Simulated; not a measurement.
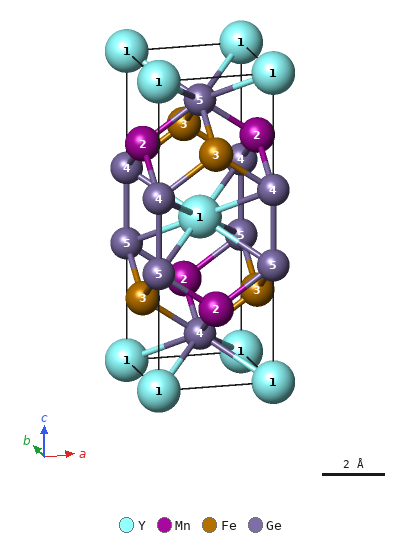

*The input geometry (ball-and-stick view of the cell 2 times as large as that of the calculation, set on its symmetry axes, seen slightly off an axis; atoms are numbered from 1 in the order of the input). An atom can appear more than once, as a periodic image.*

## YMnFeGe$_{2}$: geometry relaxation (part 1 of 2)

- system: YMnFeGe$_{2}$ (I-4m2, 5 atoms in the cell)
- method: DFT, PBEsol, plane waves, PAW, spin-polarised

The structure derives from a Materials Project entry. Figures and captions count atoms from 1; the log counts them from 0 in places.

Output:
```
The last accepted step is kept in [file] (removed where the run ends without a failure and the disk answers)
basis.fft_grid_basis auto: the FFT boxes are laid along the combinations [[1, 0, 1], [0, 1, 1], [0, 0, 1]] of the cell's own vectors, 3.885, 3.885 and 5.916 Å long. The dense box has 27×27×40 points. Along the cell's own vectors, as sized, it would have 40×40×40, 2.19 times as many. Of the 8 symmetry operations that the crystal satisfies within crystal.symmetry.tolerance (time reversal apart; of a slab, those that keep its plane) the dense box along the cell's own vectors carries 8, and the one as laid loses 6 of those. basis.fft_grid_basis: typed keeps the cell's own vectors: state it where this run's energies or levels are differenced outside the engine with another run's, or held beside a run that keeps those vectors.
Engine: dft, x86_64-unknown-linux-gnu
Pseudopotentials: kind: paw
Pseudopotential: Y, paw, valence charge 11, recommended cutoff 420 eV (normal), Y.paw
Pseudopotential: Mn, paw, valence charge 15, recommended cutoff 420 eV (normal), Mn.paw
Pseudopotential: Fe, paw, valence charge 16, recommended cutoff 420 eV (normal), Fe.paw
Pseudopotential: Ge, paw, valence charge 14, recommended cutoff 420 eV (normal), Ge.paw
Functional definition: PBEsol
  exchange = pbesol_x
  correlation = pbesol_c
Crystal: 5 atoms, lattice volume = 79.072 Å³
Basis set: ecut = 420 eV, 1549 PW (Γ), FFT grids on a1+a3, a2+a3, a3, exchange–correlation on 54×54×80 points (8 copies of the dense FFT grid, shifted against one another)
Bands: 45, of which v1, the nominal top of the filled ones, is band 35 counted from 1 (34 counted from 0)
Symmetry: 8 space group operations
Space group: I-4m2 (ITA 119), of the structure as read, at distance tolerance 4.3e-5 Å
Magnetic group: BNS 119.315 (UNI 975), of the structure as read, at distance tolerance 4.3e-5 Å
k-points: 13 of 64 (time reversal used)
Non-local potential: Y, projectors of the file, l = 0: 3, l = 1: 2, l = 2: 2, l = 3: 1
Non-local potential: Mn, projectors of the file, l = 0: 3, l = 1: 2, l = 2: 3, l = 3: 1
Non-local potential: Fe, projectors of the file, l = 0: 3, l = 1: 2, l = 2: 3, l = 3: 1
Non-local potential: Ge, projectors of the file, l = 0: 2, l = 1: 2, l = 2: 3, l = 3: 1
PAW form: soft (Blöchl's): semilocal exchange-correlation on the pseudo side does not see the compensation charge
PAW frozen core: Y, regenerated for the run's functional, and the local potential with it (the file was generated under x = pbe(κ = 0.804, μ = 0.2195149727645171), c = pbe(β = 0.06672455060314922))
PAW frozen core: Mn, regenerated for the run's functional, and the local potential with it (the file was generated under x = pbe(κ = 0.804, μ = 0.2195149727645171), c = pbe(β = 0.06672455060314922))
PAW frozen core: Fe, regenerated for the run's functional, and the local potential with it (the file was generated under x = pbe(κ = 0.804, μ = 0.2195149727645171), c = pbe(β = 0.06672455060314922))
PAW frozen core: Ge, regenerated for the run's functional, and the local potential with it (the file was generated under x = pbe(κ = 0.804, μ = 0.2195149727645171), c = pbe(β = 0.06672455060314922))
PAW one-centre angular grid: Y, 590 points (default); XC on 64 Gauss nodes
PAW one-centre angular grid: Mn, 590 points (default); XC on 64 Gauss nodes
PAW one-centre angular grid: Fe, 590 points (default); XC on 64 Gauss nodes
PAW one-centre angular grid: Ge, 590 points (default); XC on 64 Gauss nodes
Initial density: superposition of atomic densities (chi_scale 0.1, normalization cell, long waves kept (reshape's long-wave potential 0.00 eV rms))
Starting moments: Σ|m| = 3.35 μB on 2 of 5 sites
Initial wavefunctions: pseudopotential atomic-orbital guess
Functional: x = pbesol(κ = 0.804, μ = 0.12345679012345678), c = pbesol(β = 0.046)
SCF iter   1: F=—  HF=-20622.805649 eV  |F-HF|=—  |Δ(HF+E_count)|=         —  Δρ=3.80e-2 (↑3.80e-2 ↓3.05e-2)  dr2=3.42e0  dr2_m=1.39e-1  M=2.910 μB ∫|m|=3.233 μB  β_m=0.70  ethr=3.10e-3  ⟨swp⟩=6.0  Hψ=3836  notcnv=0  defer=2
preconditioner: auto → Kerker (q_TF=auto, 2.673 Å⁻¹)  [metal: Δε(μ)=0.029 eV  Ē_g=15.941 eV  σ=0.050 eV  W_gap=0.30  n_scr=32 (ndim 8)  ℏωp=30.1 eV  f_vac=0.000  D(μ)=3.28/eV (n_scr^D=32)]
spin=Collinear: Kerker preconditioning applied to the charge; magnetization (m = ρ↑ − ρ↓) channel mixes plain (no charge-response kernel on spin).
SCF iter   2: F=—  HF=-20625.582516 eV  |F-HF|=—  |Δ(HF+E_count)|=    2.78e0  Δρ=2.06e-1 (↑1.04e-1 ↓2.06e-1)  dr2=8.68e1  dr2_m=2.05e0  M=2.411 μB ∫|m|=2.689 μB  β_m=0.70  ethr=3.10e-3  ⟨swp⟩=3.0  Hψ=2505  notcnv=0  defer=114
SCF iter   3: F=—  HF=-20622.982343 eV  |F-HF|=—  |Δ(HF+E_count)|=    2.60e0  Δρ=8.99e-2 (↑4.33e-2 ↓8.99e-2)  dr2=1.56e1  dr2_m=5.33e-1  M=2.516 μB ∫|m|=2.834 μB  β_m=0.70  ethr=3.10e-3  ⟨swp⟩=3.6  Hψ=2428  notcnv=0  defer=114
SCF iter   4: F=—  HF=-20622.623424 eV  |F-HF|=—  |Δ(HF+E_count)|=   3.59e-1  Δρ=4.40e-2 (↑2.18e-2 ↓4.40e-2)  dr2=2.55e0  dr2_m=1.53e-1  M=2.946 μB ∫|m|=3.278 μB  β_m=1.00  ethr=3.10e-3  ⟨swp⟩=3.0  Hψ=2332  notcnv=0  defer=115
SCF iter   5: F=—  HF=-20622.382993 eV  |F-HF|=—  |Δ(HF+E_count)|=   2.40e-1  Δρ=1.38e-2 (↑8.16e-3 ↓1.38e-2)  dr2=2.51e-1  dr2_m=4.83e-2  M=2.985 μB ∫|m|=3.403 μB  β_m=0.70  ethr=3.10e-3  ⟨swp⟩=2.0  Hψ=1615  notcnv=0  defer=103
SCF iter   6: F=—  HF=-20622.387607 eV  |F-HF|=—  |Δ(HF+E_count)|=   4.61e-3  Δρ=1.27e-2 (↑5.85e-3 ↓1.27e-2)  dr2=2.22e-1  dr2_m=2.95e-2  M=3.000 μB ∫|m|=3.475 μB  β_m=0.70  ethr=3.58e-4  ⟨swp⟩=2.1  Hψ=1946  notcnv=0  defer=103
SCF iter   7: F=—  HF=-20622.385588 eV  |F-HF|=—  |Δ(HF+E_count)|=   2.02e-3  Δρ=5.65e-3 (↑2.22e-3 ↓5.65e-3)  dr2=1.52e-2  dr2_m=1.07e-2  M=3.009 μB ∫|m|=3.520 μB  β_m=0.70  ethr=3.18e-4  ⟨swp⟩=2.0  Hψ=1223  notcnv=0  defer=103
Mixer restart at iter 7: flushing history
spin-set hold released at iteration 7 (site moments contracting): the magnetisation degrees of freedom join the quasi-Newton model from the next iteration; the mixer history was flushed
SCF iter   8: F=—  HF=-20622.406434 eV  |F-HF|=—  |Δ(HF+E_count)|=   2.08e-2  Δρ=1.27e-2 (↑1.20e-2 ↓1.27e-2)  dr2=5.26e-1  dr2_m=3.69e-3  M=3.029 μB ∫|m|=3.552 μB  β_m=0.70  ethr=2.18e-5  ⟨swp⟩=2.1  Hψ=2022  notcnv=0  defer=103
SCF iter   9: F=—  HF=-20622.412048 eV  |F-HF|=—  |Δ(HF+E_count)|=   5.61e-3  Δρ=1.67e-2 (↑8.67e-3 ↓1.67e-2)  dr2=5.79e-1  dr2_m=1.28e-2  M=3.000 μB ∫|m|=3.539 μB  β_m=0.13  ethr=2.18e-5  ⟨swp⟩=2.7  Hψ=2262  notcnv=0  defer=105
SCF iter  10: F=—  HF=-20622.398441 eV  |F-HF|=—  |Δ(HF+E_count)|=   1.36e-2  Δρ=1.20e-2 (↑5.05e-3 ↓1.20e-2)  dr2=2.67e-1  dr2_m=9.30e-3  M=3.001 μB ∫|m|=3.542 μB  β_m=0.14  ethr=2.18e-5  ⟨swp⟩=2.0  Hψ=1474  notcnv=0  defer=106
SCF iter  11: F=—  HF=-20622.388704 eV  |F-HF|=—  |Δ(HF+E_count)|=   9.74e-3  Δρ=4.54e-3 (↑7.05e-4 ↓4.54e-3)  dr2=1.85e-2  dr2_m=4.29e-3  M=3.008 μB ∫|m|=3.556 μB  β_m=0.10  ethr=2.18e-5  ⟨swp⟩=2.0  Hψ=1420  notcnv=0  defer=106
SCF iter  12: F=—  HF=-20622.389033 eV  |F-HF|=—  |Δ(HF+E_count)|=   3.29e-4  Δρ=1.57e-3 (↑1.57e-3 ↓1.33e-3)  dr2=7.78e-5  dr2_m=1.51e-3  M=3.012 μB ∫|m|=3.569 μB  β_m=0.30  ethr=2.18e-5  ⟨swp⟩=1.6  Hψ=1157  notcnv=0  defer=106
SCF iter  13: F=—  HF=-20622.389804 eV  |F-HF|=—  |Δ(HF+E_count)|=   7.72e-4  Δρ=9.67e-4 (↑5.72e-4 ↓9.67e-4)  dr2=3.20e-4  dr2_m=4.02e-4  M=3.008 μB ∫|m|=3.575 μB  β_m=0.45  ethr=1.11e-7  ⟨swp⟩=2.2  Hψ=2051  notcnv=0  defer=106
SCF iter  14: F=—  HF=-20622.389942 eV  |F-HF|=—  |Δ(HF+E_count)|=   1.38e-4  Δρ=3.62e-4 (↑3.62e-4 ↓3.02e-4)  dr2=7.99e-6  dr2_m=7.65e-5  M=3.005 μB ∫|m|=3.565 μB  β_m=0.56  ethr=1.11e-7  ⟨swp⟩=2.0  Hψ=1845  notcnv=0  defer=106
SCF iter  15: F=—  HF=-20622.390017 eV  |F-HF|=—  |Δ(HF+E_count)|=   7.43e-5  Δρ=5.09e-4 (↑1.90e-4 ↓5.09e-4)  dr2=4.38e-4  dr2_m=2.35e-5  M=3.003 μB ∫|m|=3.562 μB  β_m=0.56  ethr=1.14e-8  ⟨swp⟩=2.6  Hψ=2152  notcnv=0  defer=107
SCF iter  16: F=—  HF=-20622.390006 eV  |F-HF|=—  |Δ(HF+E_count)|=   1.01e-5  Δρ=3.60e-5 (↑3.09e-5 ↓3.60e-5)  dr2=3.23e-6  dr2_m=2.78e-7  M=3.003 μB ∫|m|=3.561 μB  β_m=0.57  ethr=1.14e-8  ⟨swp⟩=2.0  Hψ=1692  notcnv=0  defer=107
SCF iter  17: F=—  HF=-20622.390007 eV  |F-HF|=—  |Δ(HF+E_count)|=   1.28e-7  Δρ=3.09e-5 (↑2.25e-5 ↓3.09e-5)  dr2=2.19e-6  dr2_m=4.02e-8  M=3.003 μB ∫|m|=3.561 μB  β_m=0.79  ethr=4.62e-9  ⟨swp⟩=1.6  Hψ=1143  notcnv=0  defer=107
SCF iter  18: F=—  HF=-20622.390007 eV  |F-HF|=—  |Δ(HF+E_count)|=   1.27e-7  Δρ=1.74e-5 (↑1.74e-5 ↓1.56e-5)  dr2=7.63e-7  dr2_m=5.37e-9  M=3.003 μB ∫|m|=3.561 μB  β_m=0.59  ethr=3.12e-9  ⟨swp⟩=2.0  Hψ=1258  notcnv=0  defer=107
SCF iter  19: F=-20622.390006 eV  HF=-20622.390007 eV  |F-HF|=8.42e-8  |Δ(HF+E_count)|=   1.14e-7  Δρ=5.59e-6 (↑5.30e-6 ↓5.59e-6)  dr2=7.54e-8  dr2_m=1.98e-9  M=3.003 μB ∫|m|=3.561 μB  ethr=1.43e-10  ⟨swp⟩=8.0  Hψ=4681  notcnv=0
SCF 1 converged in 19 iterations: F = -20622.390006 eV  dr2 = 7.54e-8
  greatest PAW one-centre occupation: 1.001 electrons in one spin orbital (limit 2), on the Fe atom at site 2 (counted from 0), in its partial waves of l = 1
relax step   1: F+E_penalty+E_count = -20622.39000647 eV  Δ(F+E_penalty+E_count) = +0.000e0 eV  max|allowed force component| = 6.460e-3 eV/Å  Δτ_max = 0.0000 Å  P = +0.164 GPa  Ω = 79.072 Å³  (19 SCF iters, dr2 threshold 1.00e-7 eV, accepted)
Crystal: 5 atoms, lattice volume = 79.151 Å³
Initial density: handed on by an earlier stage of this run
Starting moments: Σ|m| = 3.35 μB on 2 of 5 sites; this step starts from the density that it was given
Initial wavefunctions: those handed on with the density
iter 1 solved again at ethr=1.53e-7 eV; its pass at ethr=3.10e-3 eV (dr2=1.07e-4 eV) is discarded
SCF iter   1: F=—  HF=-20622.390259 eV  |F-HF|=—  |Δ(HF+E_count)|=         —  Δρ=2.66e-4 (↑1.74e-4 ↓2.66e-4)  dr2=1.14e-4  dr2_m=2.00e-5  M=3.005 μB ∫|m|=3.567 μB  β_m=0.70  ethr=1.53e-7  ⟨swp⟩=2.1  Hψ=4842  notcnv=0
preconditioner: auto → Resta (q_TF=auto, 2.673 Å⁻¹)  ε∞=4.3  [insulator: Δε(μ)=0.188 eV  Ē_g=16.521 eV  σ=0.050 eV  W_gap=0.90  n_scr=32 (ndim 8)  ℏωp=30.1 eV  f_vac=0.000  D(μ)=0.85/eV (n_scr^D=2)  ε∞_Penn≈4.3]
spin=Collinear: Resta preconditioning applied to the charge; magnetization (m = ρ↑ − ρ↓) channel mixes plain (no charge-response kernel on spin).
SCF iter   2: F=—  HF=-20622.390288 eV  |F-HF|=—  |Δ(HF+E_count)|=   2.96e-5  Δρ=4.71e-4 (↑4.71e-4 ↓4.51e-4)  dr2=7.10e-4  dr2_m=2.81e-6  M=3.004 μB ∫|m|=3.566 μB  β_m=0.30  ethr=1.53e-7  ⟨swp⟩=2.0  Hψ=1455  notcnv=0  recentre
SCF iter   3: F=—  HF=-20622.390275 eV  |F-HF|=—  |Δ(HF+E_count)|=   1.27e-5  Δρ=5.60e-4 (↑3.01e-4 ↓5.60e-4)  dr2=6.69e-4  dr2_m=2.15e-5  M=3.006 μB ∫|m|=3.567 μB  β_m=0.23  ethr=1.53e-7  ⟨swp⟩=2.0  Hψ=2029  notcnv=0
SCF iter   4: F=—  HF=-20622.390249 eV  |F-HF|=—  |Δ(HF+E_count)|=   2.62e-5  Δρ=1.62e-4 (↑1.57e-4 ↓1.62e-4)  dr2=7.89e-5  dr2_m=3.61e-6  M=3.005 μB ∫|m|=3.567 μB  β_m=0.18  ethr=1.53e-7  ⟨swp⟩=2.0  Hψ=1293  notcnv=0
SCF iter   5: F=—  HF=-20622.390245 eV  |F-HF|=—  |Δ(HF+E_count)|=   4.34e-6  Δρ=5.64e-5 (↑5.64e-5 ↓5.10e-5)  dr2=8.85e-7  dr2_m=1.76e-6  M=3.005 μB ∫|m|=3.568 μB  β_m=0.51  ethr=1.13e-7  ⟨swp⟩=1.0  Hψ=1171  notcnv=0
SCF iter   6: F=—  HF=-20622.390245 eV  |F-HF|=—  |Δ(HF+E_count)|=   5.14e-7  Δρ=3.57e-5 (↑1.79e-5 ↓3.57e-5)  dr2=4.99e-7  dr2_m=4.73e-7  M=3.006 μB ∫|m|=3.569 μB  β_m=0.75  ethr=6.95e-10  ⟨swp⟩=5.0  Hψ=4606  notcnv=0
SCF iter   7: F=—  HF=-20622.390246 eV  |F-HF|=—  |Δ(HF+E_count)|=   2.67e-7  Δρ=4.35e-5 (↑1.38e-5 ↓4.35e-5)  dr2=2.61e-6  dr2_m=2.26e-7  M=3.006 μB ∫|m|=3.569 μB  β_m=0.79  ethr=6.95e-10  ⟨swp⟩=3.8  Hψ=3500  notcnv=0  recentre
SCF iter   8: F=-20622.390245 eV  HF=-20622.390246 eV  |F-HF|=2.54e-7  |Δ(HF+E_count)|=   3.27e-8  Δρ=1.13e-5 (↑1.13e-5 ↓6.69e-6)  dr2=2.22e-7  dr2_m=1.56e-8  M=3.006 μB ∫|m|=3.569 μB  ethr=6.95e-10  ⟨swp⟩=2.0  Hψ=3808  notcnv=0
SCF 2 converged in 8 iterations: F = -20622.390245 eV  dr2 = 2.22e-7
relax step   2: F+E_penalty+E_count = -20622.39024542 eV  Δ(F+E_penalty+E_count) = -2.390e-4 eV  max|allowed force component| = 7.194e-3 eV/Å  Δτ_max = 0.0002 Å  P = +0.025 GPa  Ω = 79.151 Å³  energy of the carried Pulay correction = -1.590e-5 eV  (8 SCF iters, dr2 threshold 4.87e-7 eV, accepted)
Initial wavefunctions: pseudopotential atomic-orbital guess (no wavefunctions were taken with the density)
iter 1 solved again at ethr=6.94e-8 eV; its pass at ethr=3.10e-3 eV (dr2=4.85e-5 eV) is discarded
```

Run time: the run behind this (5 atoms in its input) took 5 s of wall time on 8 threads of AMD EPYC 7R43 (Zen 3), with a peak memory of 0.58 GiB. The command was `dft run input.yaml --threads 8 --pin off --max-ram 14336MiB --backend cpu --events-out ev --progress --plain --runs-dir out`. The host was shared, so the time is rough. The program was a development build.
